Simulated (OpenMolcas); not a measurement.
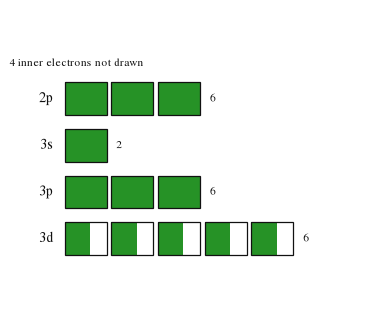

The outer shells of the leading configuration of the lowest level: a box for each of the 2l + 1 orbitals, shaded by the share of the shell that is filled, with the electron count at the right.

**Run report: Ni⁴⁺, multiconfigurational calculation (part 1 of 2)**

Ni⁴⁺, among 8 point charges of −1.6 e at 1.79 Å, cube (Oh), whose field is part of the energies. Computed at this level: state-averaged CASSCF, active space 6 electrons in the shell 3d, basis ANO-RCC-VTZP, DKH2 scalar Hamiltonian, spin-orbit coupling by RASSI with atomic mean-field integrals (OpenMolcas).

### Output (extracts)
```
--- SEWARD ---
Basis set label: NI.ANO-RCC...6S5P3D2F1G.

      Electronic valence basis set:
      ------------------
      Associated Effective Charge  28.000000 au
      Associated Actual Charge     28.000000 au
      Nuclear Model: Point charge

      Shell  nPrim  nBasis  Cartesian Spherical Contaminant
         s      21       6        X
         p      15       5        X
         d      10       3                 X
         f       6       2                 X
         g       4       1                 X
                  Relativistic Douglas-Kroll-Hess integrals:
                    - DKH order of Hamiltonian: 2
                    - DKH order of Properties : 0
                  Atomic mean-field integrals
--- RASSCF ---
Wave function specifications:
      -----------------------------

      Number of closed shell electrons          18
      Number of electrons in active shells       6
      Max number of holes in RAS1 space          0
      Max nr of electrons in RAS3 space          0
      Number of inactive orbitals                9
      Number of active orbitals                  5
      Number of secondary orbitals              45
      Spin quantum number                      2.0
      State symmetry                             1
Orbital specifications:
      -----------------------

      Symmetry species                           1   2
                                                ag  au
      Frozen orbitals                            0   0
      Inactive orbitals                          3   6
      Active orbitals                            5   0
      RAS1 orbitals                              0   0
      RAS2 orbitals                              5   0
      RAS3 orbitals                              0   0
      Secondary orbitals                        22  23
      Deleted orbitals                           0   0
      Number of basis functions                 30  29
      Number of CSFs                             5
      Number of root(s) required                 5
      Iter CI   SX   CI       RASSCF       Energy    max ROT     max BLB   max BLB  Level Ln srch  Step   QN
          iter iter root      energy       change     param      element    value   shift minimum  type update
 Nr of preliminary CI iterations:   1
      Total energies have been shifted. Add                -1000.00 au
        1   1    9    0  -529.26286930    0.00E+00  -2.09E-01*   5  13 1  8.57E-01*  0.00   0.00    SX    NO
        2   1   10    0  -530.10447339   -8.42E-01*  4.77E-02    6  12 2  4.12E-01*  0.21   0.00    SX    NO
        3   1    9    0  -530.18582463   -8.14E-02*  3.07E-02    6  12 2 -1.30E-01*  0.01   0.00    SX    NO
        4   1    9    0  -530.19578291   -9.96E-03*  1.61E-02    5  11 2  8.56E-02*  0.12   0.00    SX    NO
        5   1    9    0  -530.19918916   -3.41E-03*  5.58E-03    6  12 2 -4.54E-02*  0.06   0.65    QN   YES
        6   1    6    0  -530.20060522   -1.42E-03*  5.19E-05    6  12 2 -5.91E-04*  0.08   1.01    QN   YES
        7   1    5    0  -530.20060548   -2.65E-07*  2.87E-06    4  12 1  7.85E-06   0.08   1.00    QN   YES
        8   1    3    0  -530.20060548   -1.48E-10  -1.55E-07    3  11 1 -1.24E-06   0.08   1.04    QN   YES
      Convergence after  8 iterations
        9   1    3    0  -530.20060548    2.27E-13  -1.55E-07    4  10 2  1.98E-07   0.08   1.04    QN   YES
      Natural orbitals and occupation numbers for root  1
      sym 1:   1.000000   1.000000   2.000000   1.000000   1.000000
      Natural orbitals and occupation numbers for root  2
      sym 1:   1.000000   1.000000   1.000000   1.000000   2.000000
      Natural orbitals and occupation numbers for root  3
      sym 1:   1.000000   2.000000   1.000000   1.000000   1.000000
::    RASSCF root number  1 Total energy:  -1530.20645806
::    RASSCF root number  2 Total energy:  -1530.20645806
::    RASSCF root number  3 Total energy:  -1530.19670376
::    RASSCF root number  4 Total energy:  -1530.19670376
::    RASSCF root number  5 Total energy:  -1530.19670376
--- RASSCF ---
Wave function specifications:
      -----------------------------

      Number of closed shell electrons          18
      Number of electrons in active shells       6
      Max number of holes in RAS1 space          0
      Max nr of electrons in RAS3 space          0
      Number of inactive orbitals                9
      Number of active orbitals                  5
      Number of secondary orbitals              45
      Spin quantum number                      1.0
      State symmetry                             1
Orbital specifications:
      -----------------------

      Symmetry species                           1   2
                                                ag  au
      Frozen orbitals                            0   0
      Inactive orbitals                          3   6
      Active orbitals                            5   0
      RAS1 orbitals                              0   0
      RAS2 orbitals                              5   0
      RAS3 orbitals                              0   0
      Secondary orbitals                        22  23
      Deleted orbitals                           0   0
      Number of basis functions                 30  29
      Number of CSFs                            45
      Number of root(s) required                45
      Iter CI   SX   CI       RASSCF       Energy    max ROT     max BLB   max BLB  Level Ln srch  Step   QN
          iter iter root      energy       change     param      element    value   shift minimum  type update
 Nr of preliminary CI iterations:   1
      Total energies have been shifted. Add                -1000.00 au
        1   1    7    0  -529.99661844    0.00E+00  -7.21E-03    7  15 1 -2.06E-02*  0.08   0.00    SX    NO
        2   1    8    0  -529.99717007   -5.52E-04* -1.90E-03    6  12 2 -1.46E-02*  0.06   0.00    SX    NO
        3   1    8    0  -529.99723926   -6.92E-05*  1.24E-03    6  12 2  6.15E-03*  0.07   0.00    SX    NO
        4   1    8    0  -529.99726016   -2.09E-05* -6.76E-04    6  12 2 -3.86E-03*  0.06   0.00    SX    NO
        5   1    8    0  -529.99726687   -6.71E-06*  2.48E-04    6  12 2  2.15E-03*  0.07   0.64    QN   YES
        6   1    4    0  -529.99727012   -3.25E-06*  1.03E-06    7  15 1 -4.33E-06   0.07   1.00    QN   YES
        7   1    3    0  -529.99727012   -4.37E-11   1.02E-07    3  11 1  1.15E-06   0.07   1.14    QN   YES
      Convergence after  7 iterations
        8   1    3    0  -529.99727012   -1.36E-12   1.02E-07    6  12 2 -8.21E-08   0.07   1.14    QN   YES
      Natural orbitals and occupation numbers for root  1
      sym 1:   0.611144   1.007737   1.642247   1.013583   1.725290
      Natural orbitals and occupation numbers for root  2
      sym 1:   1.009871   0.613061   1.741830   1.011042   1.624196
      Natural orbitals and occupation numbers for root  3
      sym 1:   1.012426   1.008917   1.650155   0.610573   1.717929
::    RASSCF root number  1 Total energy:  -1530.07491093
::    RASSCF root number  2 Total energy:  -1530.07491093
::    RASSCF root number  3 Total energy:  -1530.07491093
::    RASSCF root number  4 Total energy:  -1530.07195389
::    RASSCF root number  5 Total energy:  -1530.07195389
::    RASSCF root number  6 Total energy:  -1530.06654668
::    RASSCF root number  7 Total energy:  -1530.06654668
::    RASSCF root number  8 Total energy:  -1530.06654668
::    RASSCF root number  9 Total energy:  -1530.06503796
::    RASSCF root number 10 Total energy:  -1530.06503796
::    RASSCF root number 11 Total energy:  -1530.06503796
::    RASSCF root number 12 Total energy:  -1530.05474392
::    RASSCF root number 13 Total energy:  -1530.05474392
::    RASSCF root number 14 Total energy:  -1530.05474392
::    RASSCF root number 15 Total energy:  -1530.05164577
::    RASSCF root number 16 Total energy:  -1530.04820026
::    RASSCF root number 17 Total energy:  -1530.04820026
::    RASSCF root number 18 Total energy:  -1530.04820026
::    RASSCF root number 19 Total energy:  -1530.04167277
::    RASSCF root number 20 Total energy:  -1530.04167277
::    RASSCF root number 21 Total energy:  -1530.04167277
::    RASSCF root number 22 Total energy:  -1530.03865750
::    RASSCF root number 23 Total energy:  -1530.03442597
::    RASSCF root number 24 Total energy:  -1530.03442597
::    RASSCF root number 25 Total energy:  -1530.03442597
::    RASSCF root number 26 Total energy:  -1530.03395729
::    RASSCF root number 27 Total energy:  -1530.03395729
::    RASSCF root number 28 Total energy:  -1530.02782860
::    RASSCF root number 29 Total energy:  -1530.02782860
::    RASSCF root number 30 Total energy:  -1530.02782860
--- RASSCF ---
Wave function specifications:
      -----------------------------

      Number of closed shell electrons          18
      Number of electrons in active shells       6
      Max number of holes in RAS1 space          0
      Max nr of electrons in RAS3 space          0
      Number of inactive orbitals                9
      Number of active orbitals                  5
      Number of secondary orbitals              45
      Spin quantum number                      0.0
      State symmetry                             1
Orbital specifications:
      -----------------------

      Symmetry species                           1   2
                                                ag  au
      Frozen orbitals                            0   0
      Inactive orbitals                          3   6
      Active orbitals                            5   0
      RAS1 orbitals                              0   0
      RAS2 orbitals                              5   0
      RAS3 orbitals                              0   0
      Secondary orbitals                        22  23
      Deleted orbitals                           0   0
      Number of basis functions                 30  29
      Number of CSFs                            50
      Number of root(s) required                50
      Iter CI   SX   CI       RASSCF       Energy    max ROT     max BLB   max BLB  Level Ln srch  Step   QN
          iter iter root      energy       change     param      element    value   shift minimum  type update
 Nr of preliminary CI iterations:   1
      Total energies have been shifted. Add                -1000.00 au
        1   1    6    0  -529.89592960    0.00E+00   3.61E-03    5  13 1 -1.03E-02*  0.07   0.00    SX    NO
        2   1    8    0  -529.89606847   -1.39E-04* -9.57E-04    3  11 1  6.25E-03*  0.06   0.00    SX    NO
        3   1    8    0  -529.89608609   -1.76E-05* -6.29E-04    3  11 1 -2.57E-03*  0.06   0.00    SX    NO
        4   1    8    0  -529.89609153   -5.44E-06* -3.48E-04    3  11 1  1.66E-03*  0.06   0.00    SX    NO
        5   1    7    0  -529.89609332   -1.79E-06* -1.29E-04    3  11 1 -9.29E-04*  0.06   0.63    QN   YES
        6   1    3    0  -529.89609422   -8.95E-07*  3.73E-07    3  11 1  2.27E-06   0.06   1.00    QN   YES
        7   1    2    0  -529.89609422   -5.00E-12   6.03E-08    3  11 1  4.03E-07   0.06   2.50    QN   YES
      Convergence after  7 iterations
        8   1    2    0  -529.89609422    1.59E-12   6.03E-08    3  11 1  9.75E-08   0.06   2.50    QN   YES
      Natural orbitals and occupation numbers for root  1
      sym 1:   1.115077   0.859903   1.596284   0.706565   1.722171
      Natural orbitals and occupation numbers for root  2
      sym 1:   0.672620   0.927793   1.722171   1.081132   1.596284
      Natural orbitals and occupation numbers for root  3
      sym 1:   0.999501   1.003063   1.960204   0.674398   1.362834
::    RASSCF root number  1 Total energy:  -1530.00911917
::    RASSCF root number  2 Total energy:  -1530.00911917
::    RASSCF root number  3 Total energy:  -1530.00858722
::    RASSCF root number  4 Total energy:  -1530.00858722
::    RASSCF root number  5 Total energy:  -1530.00858722
::    RASSCF root number  6 Total energy:  -1530.00549834
::    RASSCF root number  7 Total energy:  -1530.00058664
::    RASSCF root number  8 Total energy:  -1530.00058664
::    RASSCF root number  9 Total energy:  -1530.00058664
::    RASSCF root number 10 Total energy:  -1530.00044038
::    RASSCF root number 11 Total energy:  -1530.00009149
::    RASSCF root number 12 Total energy:  -1530.00009149
::    RASSCF root number 13 Total energy:  -1530.00009149
::    RASSCF root number 14 Total energy:  -1529.99497434
::    RASSCF root number 15 Total energy:  -1529.99497434
::    RASSCF root number 16 Total energy:  -1529.99497434
::    RASSCF root number 17 Total energy:  -1529.98885761
::    RASSCF root number 18 Total energy:  -1529.98885761
::    RASSCF root number 19 Total energy:  -1529.98359141
::    RASSCF root number 20 Total energy:  -1529.98359141
::    RASSCF root number 21 Total energy:  -1529.98359141
::    RASSCF root number 22 Total energy:  -1529.98042562
::    RASSCF root number 23 Total energy:  -1529.95352488
::    RASSCF root number 24 Total energy:  -1529.94464811
::    RASSCF root number 25 Total energy:  -1529.94464811
::    RASSCF root number 26 Total energy:  -1529.93527469
::    RASSCF root number 27 Total energy:  -1529.93527469
::    RASSCF root number 28 Total energy:  -1529.93527469
::    RASSCF root number 29 Total energy:  -1529.89869142
::    RASSCF root number 30 Total energy:  -1529.89869142
```

(Continued in part 2.) Outcome of the run: converged.

The OpenMolcas run behind this took 24 s of wall time on one thread of Arm Neoverse V2. Command: `OMP_NUM_THREADS=1 MOLCAS_MEM=1689 MOLCAS_PROJECT=a pymolcas a.inp > a.log`. The host was shared with other jobs.
